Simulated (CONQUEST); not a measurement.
## BaIBr: single-point calculation

The run: single-point calculation of BaIBr (P1, 12 atoms in the cell). Method and program: Kohn-Sham DFT of a periodic cell, PBE, PseudoDojo NC PBE, no spin polarisation (CONQUEST 1.3).

The structure derives from a Materials Project entry. It belongs to a series of runs on one base structure; here: atoms moved at random by about 0.05 A.

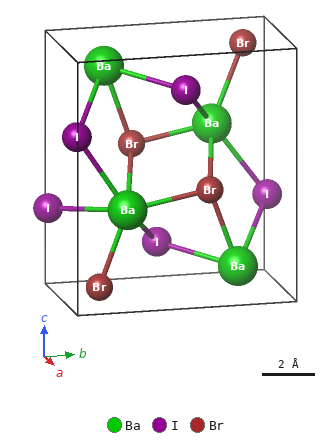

*The structure (ball-and-stick view of the cell of the calculation, seen slightly off an axis).*

Input file
```
IO.Title BaIBr
IO.Coordinates coords.dat
IO.FractionalAtomicCoords T
IO.Iprint 2
IO.Iprint_init 1
General.NumberOfSpecies 3
General.PseudopotentialType hamann
AtomMove.TypeOfRun static
AtomMove.FullStress T
Grid.GridCutoff 120
DM.SolutionMethod diagon
Diag.MPMesh T
Diag.GammaCentred T
Diag.MPMeshX 5
Diag.MPMeshY 3
Diag.MPMeshZ 3
Diag.kT 0.00183747
minE.SCTolerance 1e-6
SC.MaxIters 100
IO.AtomChargeOutput T
%block ChemicalSpeciesLabel
1 137.330 Ba
2 126.900 I
3 79.900 Br
%endblock
```

Run as:
```bash
OMP_NUM_THREADS=1 Conquest
```

Log
```
Simulation cell dimensions:     9.6835 a0 x    16.6569 a0 x    19.2595 a0

      Atomic coordinates (a0)
         Atom         X         Y         Z  Species
            1    2.3861    3.8577   16.9325        1
            2    7.3550   12.7784    2.3686        1
            3    7.3139    4.3948    7.1436        1
            4    2.4473   12.0428   12.0305        1
            5    2.4226   16.2604    6.3797        2
            6    7.2391    0.5593   12.9297        2
            7    7.1744    8.8578   15.9657        2
            8    2.4550    7.8553    3.3049        2
            9    2.3948    5.9596   10.8812        3
           10    7.3097   10.6524    8.2988        3
           11    7.1563    2.2927    1.3802        3
           12    2.4290   14.4090   18.0194        3

         Monkhorst-Pack mesh:   5 x   3 x   3 gamma-centred
        This calculation includes non-local pseudopotentials,
         with a maximum core radius of     10.78210748

    Job title: BaIBr
    Job to be run: static calculation

    Ground state search:
      Support functions represented with PAO basis
      1:1 PAO to SF mapping
      Non-spin-polarised electrons
      Solving for the K matrix using diagonalisation
      Using Fermi-Dirac smearing

    Integration grid size:     48 x   96 x   96

    Integration grid spacing:  0.202 a0 x 0.174 a0 x 0.201 a0

    Number of species:  3
    --------------------------------------------------------
    |   #  mass (au)  Charge (e)  SF Rad (a0)  NSF  Label  |
    --------------------------------------------------------
    |   1    137.330      10.000       11.096    5  Ba     |
    |   2    126.900       7.000        6.859    4  I      |
    |   3     79.900       7.000        6.254    4  Br     |
    --------------------------------------------------------
          SCF tolerance:                 0.00000100
          SCF iterations:               100

    The functional used will be GGA PBE96

           radial cut-off to be used is taken to be max PAO cut-off radius for this species:   10.782107

           greatest ang. mom. for making density from PAOs:  1

           radial cut-off to be used is taken to be max PAO cut-off radius for this species:    6.503269

           greatest ang. mom. for making density from PAOs:  1

           radial cut-off to be used is taken to be max PAO cut-off radius for this species:    5.967027

           greatest ang. mom. for making density from PAOs:  1
    Minimum blocs/proc is     6912. Maximum blocs/proc is     6912
    set_atom_dens: In set_atomic_density, electrons :      96.000000000000
 matrix_size & matrix_size_padH =           52          52

    Screened ion int: energy:    -160.938523865617 Ha

    new_SC_potl: Starting.  Tolerance:  0.10000E-05

    PulayMixSC: Starting Pulay mixing, A_up =  0.500 A_dn =  0.500
    PulayMixSC: Spin non-polarised calculation.
          Harris-Foulkes Energy            :      -227.579240936746658 Ha
          (TS=0 as O(N) or entropic contribution is negligible)
          DFT Total Energy                 :      -227.385586684293798 Ha
          Total number of electrons        :        96.000000000001663
    PulayMixSC: Pulay iteration     1 residual:              0.16176E-02
          Harris-Foulkes Energy            :      -227.438866680490776 Ha
          (TS=0 as O(N) or entropic contribution is negligible)
          DFT Total Energy                 :      -227.404875706237817 Ha
          Total number of electrons        :        96.000072208105095
    PulayMixSC: Pulay iteration     2 residual:              0.69731E-03
          Harris-Foulkes Energy            :      -227.409423833431646 Ha
          (TS=0 as O(N) or entropic contribution is negligible)
          DFT Total Energy                 :      -227.409335603143660 Ha
          Total number of electrons        :        96.000138691235819
    PulayMixSC: Pulay iteration     3 residual:              0.35409E-04
          Harris-Foulkes Energy            :      -227.409382617741528 Ha
          (TS=0 as O(N) or entropic contribution is negligible)
          DFT Total Energy                 :      -227.409353257845339 Ha
          Total number of electrons        :        96.000150846393737
    PulayMixSC: Pulay iteration     4 residual:              0.16664E-04
          Harris-Foulkes Energy            :      -227.409362870805808 Ha
          (TS=0 as O(N) or entropic contribution is negligible)
          DFT Total Energy                 :      -227.409360305286725 Ha
          Total number of electrons        :        96.000150286805393
    PulayMixSC: Pulay iteration     5 residual:              0.46769E-05
          Harris-Foulkes Energy            :      -227.409361021952066 Ha
          (TS=0 as O(N) or entropic contribution is negligible)
          DFT Total Energy                 :      -227.409361021666541 Ha
          Total number of electrons        :        96.000150934575913
    PulayMixSC: Pulay iteration     6 residual:              0.53613E-07
    PulayMixSC: Reached SCF tolerance of  0.53613E-07 after      6 iterations
      | Number of electrons      =        96.000151
      |* band energy as 2Tr[K.H] =       -49.288063022790070 Ha
      |  screened ion-ion energy =      -160.938523865617327 Ha
      |  Ha correction           =        -2.304339496032785 Ha
      |  XC correction           =       -14.878437186310828 Ha
      |* Harris-Foulkes energy   =      -227.409361021952066 Ha
      |* DFT total energy        =      -227.409361021666541 Ha
      |  estimated accuracy      =        -0.000000000285524 Ha

    force: Forces on atoms (Ha/a0)
    force:  Atom   X              Y              Z
    force:     1  -0.0016430803  -0.0000632087  -0.0030471980
    force:     2  -0.0034142138   0.0010970263   0.0013997294
    force:     3  -0.0025173121   0.0041868777   0.0086143027
    force:     4  -0.0005747746   0.0081987520  -0.0012180938
    force:     5   0.0005448464  -0.0045331469   0.0002093102
    force:     6   0.0004695320  -0.0032992581   0.0002983929
    force:     7   0.0025668189  -0.0018714580   0.0015792810
    force:     8  -0.0002905466   0.0001240081  -0.0020151815
    force:     9   0.0017577425  -0.0035582776   0.0017436034
    force:    10  -0.0012313447   0.0020726626   0.0001304596
    force:    11   0.0037765066   0.0043149023  -0.0048857284
    force:    12   0.0007339037  -0.0068216485  -0.0028493386

    force: Maximum force :        0.00861430(Ha/a0) on atom         3 in z direction
    force: Force Residual:        0.00562220 Ha/a0
    force: Total stress:         -2.70936080    -0.01592526    -0.04531509 GPa
                            -0.01592526    -2.77686200    -0.04849617
                            -0.04531509    -0.04849617    -2.18030092
    force: Average pressure:      2.55550790 GPa

    force: Finished force
    get_E_and_F: Change in energy during last step of electronic optimisation:  0.18489E-05

    BIBLIOGRAPHY: Please consider citing the following references in the conquest.bib file

    CONQUEST:         Bowler2002pt, Miyazaki2004, Nakata2020
    Basis:            Bowler2019
    DM:               Bowler:2006xr
    Pseudopotentials: Hamann2013, Bowler2019
    XC functional:    Perdew1996
```

File coords.dat
```
    9.6835066296     0.0000000000     0.0000000000
    0.0000000000    16.6569160735     0.0000000000
    0.0000000000     0.0000000000    19.2594809074
12
  0.2464080000   0.2315960000   0.8791760000 1 T T T
  0.7595430000   0.7671500000   0.1229830000 1 T T T
  0.7552950000   0.2638440000   0.3709110000 1 T T T
  0.2527300000   0.7229910000   0.6246550000 1 T T T
  0.2501780000   0.9761960000   0.3312490000 2 T T T
  0.7475710000   0.0335800000   0.6713440000 2 T T T
  0.7408850000   0.5317820000   0.8289790000 2 T T T
  0.2535240000   0.4715960000   0.1715990000 2 T T T
  0.2473030000   0.3577860000   0.5649770000 3 T T T
  0.7548570000   0.6395170000   0.4308960000 3 T T T
  0.7390160000   0.1376440000   0.0716640000 3 T T T
  0.2508430000   0.8650490000   0.9356110000 3 T T T
```

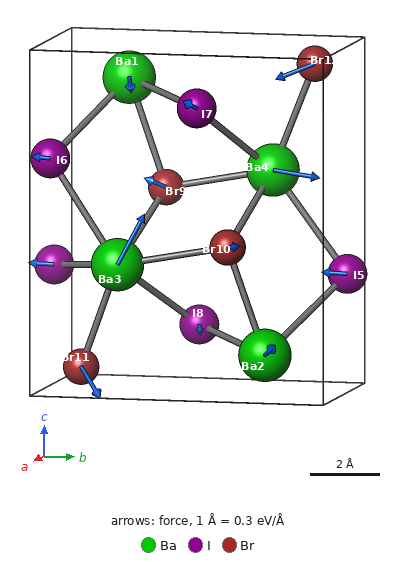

*Forces on the atoms as blue arrows (ball-and-stick view of the cell of the calculation, seen slightly off an axis; atoms are numbered from 1 in the order of the input).*

The largest act on Ba3 (0.51 eV/Å); Ba4 (0.43 eV/Å); Br11 (0.39 eV/Å); Br12 (0.38 eV/Å), among others. The geometry is not a stationary point of this energy.

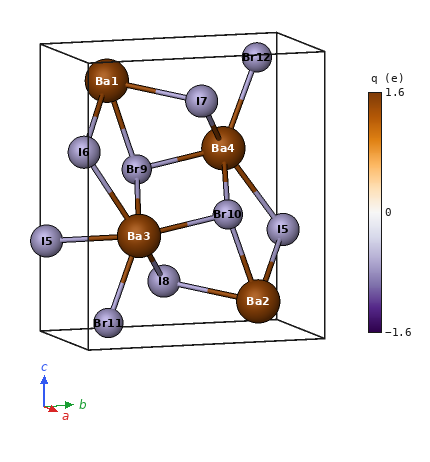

*Mulliken charges, as the colour of each atom (ball-and-stick view of the cell of the calculation, seen slightly off an axis; atoms are numbered from 1 in the order of the input).*

By element: Ba +1.51 to +1.52, I −0.75 to −0.74 and Br −0.77 e.

Results in brief

- outcome: converged
- space group (tolerance 0.01 Å): P1 (1)
- electrons treated: 96
- free energy: −6188.1240 eV
- Fermi energy: −3.592 eV
- gap on the k-point mesh: 3.70 eV
- pressure: 2.56 GPa
- largest force (length of the vector): 0.509 eV/Å
- hardware: 1 thread of AMD EPYC (Zen 3), 189 GiB of memory available, shared host
- wall time: 74 s
- peak memory: 0.86 GiB

Remarks

Points of doubt noted for this run: small atomic basis.
